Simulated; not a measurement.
## Run report: VNH$_{2}$SF$_{2}$, molecular dynamics (part 1 of 2)

VNH$_{2}$SF$_{2}$, SMILES [NH2][V]([F])([F])=[S], computed with RKS revPBE-d4/def2-SVP.

The geometry comes from this level: PBE0-D4/def2-TZVP. Figures and captions count atoms from 1; the log counts them from 0 in places.

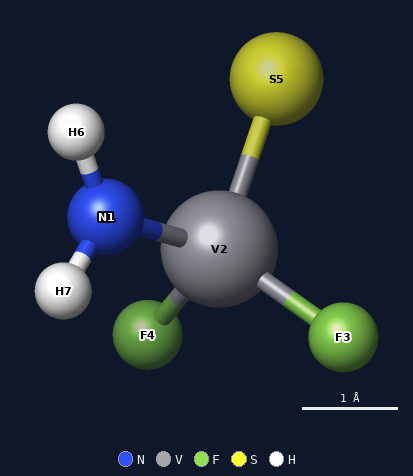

Fig. 1: The input geometry (ball-and-stick view, seen at a tilt; atoms are numbered from 1 in the order of the input). Sticks mark near contacts. Bond lengths as drawn: F–V 1.73 Å, H–N 1.01 Å, N–V 1.79 Å and S–V 1.99 Å.

### The input
```yaml
crystal:
  periodic: [false, false, false]
  atoms:
    - {symbol: N, position_ang: [-0.554045, 0.850399, 0.401226]}
    - {symbol: V, position_ang: [0.328252, -0.571297, -0.248416]}
    - {symbol: F, position_ang: [0.628837, -1.698850, 1.025189]}
    - {symbol: F, position_ang: [-0.629287, -1.343522, -1.461092]}
    - {symbol: S, position_ang: [2.016949, 0.167839, -0.997303]}
    - {symbol: H, position_ang: [-0.271819, 1.817593, 0.396556]}
    - {symbol: H, position_ang: [-1.457787, 0.709637, 0.838340]}
basis:
  gaussian: {orbitals: def2-SVP}
hamiltonian: {xc: {name: revPBE}, dispersion: d4}
md: {timestep: 1 fs, n_steps: 50, ensemble: nvt_langevin, temperature: 1500, initial_velocities: maxwell_boltzmann, friction: 0.01, seed: 582}
```

Run on 4 threads of Arm Neoverse N1, 15 GiB of memory available, shared host.

Run as:
```bash
dft run in.yaml --threads 4 --pin off --events-out ev --progress --plain --max-ram 10444MiB
```

### What the program printed
```
Functional definition: revPBE
  name "revPBE"
  cite "Zhang & Yang, Phys. Rev. Lett. 80, 890 (1998) doi:10.1103/PhysRevLett.80.890"
  cite "Perdew, Burke & Ernzerhof, Phys. Rev. Lett. 77, 3865 (1996) doi:10.1103/PhysRevLett.77.3865"
  parameter kappa = 1.245
  parameter beta = 0.06672455060314922
  exchange = pbe_x(kappa = kappa, mu = beta*pi^2/3)
  correlation = pbe_c(beta = beta)
1171 factors; their error is unknown
mean field evaluation 1: about -43454.5489 eV, gradient 7.5e1 eV
mean field evaluation 2: about -43334.2161 eV, gradient 2.4e2 eV
mean field evaluation 4: about -43373.1333 eV, gradient 2.2e2 eV
mean field evaluation 8: about -43465.8838 eV, gradient 3.0e-2 eV
mean field -43465.83019249 eV, -1597.3397973760 hartree, gradient 2.1e-5 eV, S^2 0.000000; 0 other end points of the search recorded, 0 dependent functions left out
the calculation of the forces begins
reference -43465.83030726 eV, -1597.3398015940 hartree; 33, 33 occupied and 68, 68 virtual orbitals, 1171 factors
md step     0: t =     0.00 fs  T =  1285.7 K  F+E_penalty+E_count = -43466.27927235 eV  E_kin = 1.163340 eV  (54 SCF iters)
these checks for a lower state are left out or cut short: starts, cluster_reference, orbital_swaps, neighbouring_geometries, increment
1171 factors; their error is unknown
mean field evaluation 16: about -43465.6259 eV, gradient 1.6e-1 eV
mean field -43465.62600801 eV, -1597.3322937349 hartree, gradient 1.3e-5 eV, S^2 0.000000; 0 other end points of the search recorded, 0 dependent functions left out
the calculation of the forces begins
reference -43465.62612292 eV, -1597.3322979576 hartree; 33, 33 occupied and 68, 68 virtual orbitals, 1171 factors
md step     1: t =     1.00 fs  T =  1075.0 K  F+E_penalty+E_count = -43466.07330835 eV  E_kin = 0.972674 eV  (32 SCF iters, 5 dispersion substeps)
[... from here on the SCF iterations and repeated set-up lines of each step are left out, up to the last step ...]
md step     2: t =     2.00 fs  T =   987.1 K  F+E_penalty+E_count = -43465.92210265 eV  E_kin = 0.893124 eV  (33 SCF iters, 5 dispersion substeps)
md step     3: t =     3.00 fs  T =  1101.9 K  F+E_penalty+E_count = -43466.07214310 eV  E_kin = 0.997053 eV  (33 SCF iters, 5 dispersion substeps)
md step     4: t =     4.00 fs  T =  1040.9 K  F+E_penalty+E_count = -43466.12840981 eV  E_kin = 0.941805 eV  (33 SCF iters, 5 dispersion substeps)
md step     5: t =     5.00 fs  T =  1057.2 K  F+E_penalty+E_count = -43466.01720121 eV  E_kin = 0.956594 eV  (34 SCF iters, 5 dispersion substeps)
md step     6: t =     6.00 fs  T =   777.3 K  F+E_penalty+E_count = -43465.82765170 eV  E_kin = 0.703315 eV  (34 SCF iters, 5 dispersion substeps)
md step     7: t =     7.00 fs  T =   643.8 K  F+E_penalty+E_count = -43465.69414343 eV  E_kin = 0.582491 eV  (35 SCF iters, 5 dispersion substeps)
md step     8: t =     8.00 fs  T =   691.0 K  F+E_penalty+E_count = -43465.73954103 eV  E_kin = 0.625207 eV  (35 SCF iters, 5 dispersion substeps)
md step     9: t =     9.00 fs  T =   930.1 K  F+E_penalty+E_count = -43465.91015116 eV  E_kin = 0.841541 eV  (34 SCF iters, 5 dispersion substeps)
md step    10: t =    10.00 fs  T =   912.3 K  F+E_penalty+E_count = -43465.91326353 eV  E_kin = 0.825489 eV  (34 SCF iters, 5 dispersion substeps)
md step    11: t =    11.00 fs  T =   674.4 K  F+E_penalty+E_count = -43465.67821974 eV  E_kin = 0.610252 eV  (34 SCF iters, 5 dispersion substeps)
md step    12: t =    12.00 fs  T =   493.0 K  F+E_penalty+E_count = -43465.48486921 eV  E_kin = 0.446040 eV  (33 SCF iters, 5 dispersion substeps)
md step    13: t =    13.00 fs  T =   775.2 K  F+E_penalty+E_count = -43465.60603743 eV  E_kin = 0.701440 eV  (33 SCF iters, 5 dispersion substeps)
md step    14: t =    14.00 fs  T =   834.9 K  F+E_penalty+E_count = -43465.72904788 eV  E_kin = 0.755398 eV  (34 SCF iters, 5 dispersion substeps)
md step    15: t =    15.00 fs  T =   747.4 K  F+E_penalty+E_count = -43465.63227023 eV  E_kin = 0.676256 eV  (34 SCF iters, 5 dispersion substeps)
md step    16: t =    16.00 fs  T =   703.4 K  F+E_penalty+E_count = -43465.44965224 eV  E_kin = 0.636424 eV  (35 SCF iters, 5 dispersion substeps)
md step    17: t =    17.00 fs  T =   626.5 K  F+E_penalty+E_count = -43465.42087162 eV  E_kin = 0.566835 eV  (34 SCF iters, 5 dispersion substeps)
md step    18: t =    18.00 fs  T =   943.3 K  F+E_penalty+E_count = -43465.59004530 eV  E_kin = 0.853558 eV  (34 SCF iters, 5 dispersion substeps)
md step    19: t =    19.00 fs  T =  1136.7 K  F+E_penalty+E_count = -43465.74223943 eV  E_kin = 1.028528 eV  (34 SCF iters, 5 dispersion substeps)
md step    20: t =    20.00 fs  T =  1225.9 K  F+E_penalty+E_count = -43465.76340770 eV  E_kin = 1.109176 eV  (34 SCF iters, 5 dispersion substeps)
md step    21: t =    21.00 fs  T =  1160.8 K  F+E_penalty+E_count = -43465.69058731 eV  E_kin = 1.050357 eV  (34 SCF iters, 5 dispersion substeps)
md step    22: t =    22.00 fs  T =  1314.1 K  F+E_penalty+E_count = -43465.71412242 eV  E_kin = 1.189063 eV  (34 SCF iters, 5 dispersion substeps)
md step    23: t =    23.00 fs  T =  1409.3 K  F+E_penalty+E_count = -43465.84703295 eV  E_kin = 1.275186 eV  (34 SCF iters, 5 dispersion substeps)
md step    24: t =    24.00 fs  T =  1211.8 K  F+E_penalty+E_count = -43465.85136080 eV  E_kin = 1.096459 eV  (34 SCF iters, 5 dispersion substeps)
md step    25: t =    25.00 fs  T =  1023.7 K  F+E_penalty+E_count = -43465.67103706 eV  E_kin = 0.926259 eV  (34 SCF iters, 5 dispersion substeps)
md step    26: t =    26.00 fs  T =   995.6 K  F+E_penalty+E_count = -43465.52391803 eV  E_kin = 0.900829 eV  (34 SCF iters, 5 dispersion substeps)
md step    27: t =    27.00 fs  T =   890.4 K  F+E_penalty+E_count = -43465.50150842 eV  E_kin = 0.805618 eV  (34 SCF iters, 5 dispersion substeps)
md step    28: t =    28.00 fs  T =  1062.4 K  F+E_penalty+E_count = -43465.51088986 eV  E_kin = 0.961266 eV  (34 SCF iters, 5 dispersion substeps)
md step    29: t =    29.00 fs  T =  1083.7 K  F+E_penalty+E_count = -43465.42541167 eV  E_kin = 0.980574 eV  (35 SCF iters, 5 dispersion substeps)
md step    30: t =    30.00 fs  T =   825.3 K  F+E_penalty+E_count = -43465.24307733 eV  E_kin = 0.746757 eV  (34 SCF iters, 5 dispersion substeps)
md step    31: t =    31.00 fs  T =   653.3 K  F+E_penalty+E_count = -43465.05123841 eV  E_kin = 0.591145 eV  (41 SCF iters, 5 dispersion substeps)
md step    32: t =    32.00 fs  T =   688.7 K  F+E_penalty+E_count = -43465.08809987 eV  E_kin = 0.623152 eV  (35 SCF iters, 5 dispersion substeps)
md step    33: t =    33.00 fs  T =   863.7 K  F+E_penalty+E_count = -43465.24890946 eV  E_kin = 0.781462 eV  (34 SCF iters, 5 dispersion substeps)
md step    34: t =    34.00 fs  T =   829.3 K  F+E_penalty+E_count = -43465.19313508 eV  E_kin = 0.750395 eV  (34 SCF iters, 5 dispersion substeps)
md step    35: t =    35.00 fs  T =   570.4 K  F+E_penalty+E_count = -43464.89538849 eV  E_kin = 0.516084 eV  (34 SCF iters, 5 dispersion substeps)
md step    36: t =    36.00 fs  T =   484.9 K  F+E_penalty+E_count = -43464.80669899 eV  E_kin = 0.438705 eV  (34 SCF iters, 5 dispersion substeps)
md step    37: t =    37.00 fs  T =   851.5 K  F+E_penalty+E_count = -43465.05063809 eV  E_kin = 0.770454 eV  (34 SCF iters, 5 dispersion substeps)
md step    38: t =    38.00 fs  T =  1009.1 K  F+E_penalty+E_count = -43465.13894176 eV  E_kin = 0.913042 eV  (34 SCF iters, 5 dispersion substeps)
md step    39: t =    39.00 fs  T =   904.6 K  F+E_penalty+E_count = -43465.01215631 eV  E_kin = 0.818484 eV  (34 SCF iters, 5 dispersion substeps)
md step    40: t =    40.00 fs  T =   645.0 K  F+E_penalty+E_count = -43464.84204276 eV  E_kin = 0.583575 eV  (35 SCF iters, 5 dispersion substeps)
md step    41: t =    41.00 fs  T =   685.2 K  F+E_penalty+E_count = -43464.85142476 eV  E_kin = 0.619947 eV  (34 SCF iters, 5 dispersion substeps)
md step    42: t =    42.00 fs  T =   909.3 K  F+E_penalty+E_count = -43465.10174421 eV  E_kin = 0.822743 eV  (34 SCF iters, 5 dispersion substeps)
md step    43: t =    43.00 fs  T =  1095.3 K  F+E_penalty+E_count = -43465.34222435 eV  E_kin = 0.991044 eV  (35 SCF iters, 5 dispersion substeps)
md step    44: t =    44.00 fs  T =   933.7 K  F+E_penalty+E_count = -43465.24843333 eV  E_kin = 0.844809 eV  (35 SCF iters, 5 dispersion substeps)
md step    45: t =    45.00 fs  T =   669.1 K  F+E_penalty+E_count = -43464.95661599 eV  E_kin = 0.605419 eV  (34 SCF iters, 5 dispersion substeps)
md step    46: t =    46.00 fs  T =   900.3 K  F+E_penalty+E_count = -43465.18918478 eV  E_kin = 0.814609 eV  (34 SCF iters, 5 dispersion substeps)
md step    47: t =    47.00 fs  T =  1219.5 K  F+E_penalty+E_count = -43465.55086777 eV  E_kin = 1.103456 eV  (34 SCF iters, 5 dispersion substeps)
md step    48: t =    48.00 fs  T =  1112.5 K  F+E_penalty+E_count = -43465.52118639 eV  E_kin = 1.006584 eV  (34 SCF iters, 5 dispersion substeps)
md step    49: t =    49.00 fs  T =   952.3 K  F+E_penalty+E_count = -43465.34498732 eV  E_kin = 0.861680 eV  (34 SCF iters, 5 dispersion substeps)
these checks for a lower state are left out or cut short: starts, cluster_reference, orbital_swaps, neighbouring_geometries, increment
1171 factors; their error is unknown
mean field -43464.89607114 eV, -1597.3054690496 hartree, gradient 1.5e-5 eV, S^2 0.000000; 0 other end points of the search recorded, 0 dependent functions left out
the calculation of the forces begins
reference -43464.89618447 eV, -1597.3054732146 hartree; 33, 33 occupied and 68, 68 virtual orbitals, 1171 factors
1171 factors; their error is unknown
mean field -43464.89607114 eV, -1597.3054690496 hartree, gradient 1.7e-5 eV, S^2 0.000000; 1 other end points of the search recorded, 0 dependent functions left out
the calculation of the forces begins
reference -43464.89618447 eV, -1597.3054732146 hartree; 33, 33 occupied and 68, 68 virtual orbitals, 1171 factors
md step    50: t =    50.00 fs  T =   945.3 K  F+E_penalty+E_count = -43465.33185852 eV  E_kin = 0.855307 eV  (23 SCF iters, 5 dispersion substeps)
```

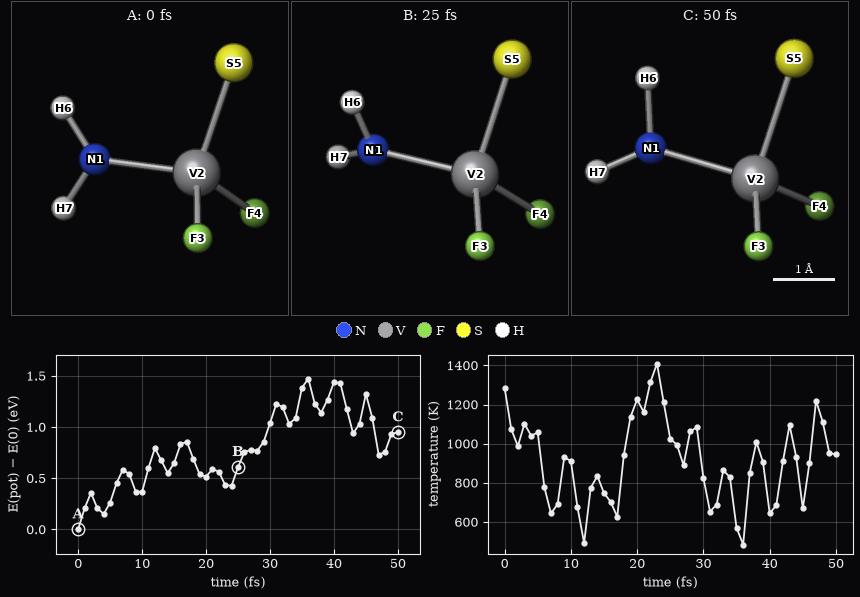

Fig. 2: Frames of the molecular dynamics (ball-and-stick, seen at a tilt) above the curves, on which the letters mark them. The trajectory kept here has 51 frames over 50 fs. The temperature starts at 1286 K, ranges from 485 to 1409 K and averages 877 K over the second half. The potential energy ends 0.947 eV above its first value. After an unweighted best fit of the last frame on the first, the root-mean-square displacement is 0.28 Å.

Run time: the run behind this (7 atoms in its input) took 97 s of wall time on 4 threads of Arm Neoverse N1. The machine was shared, so the time is rough. The program was a development build.
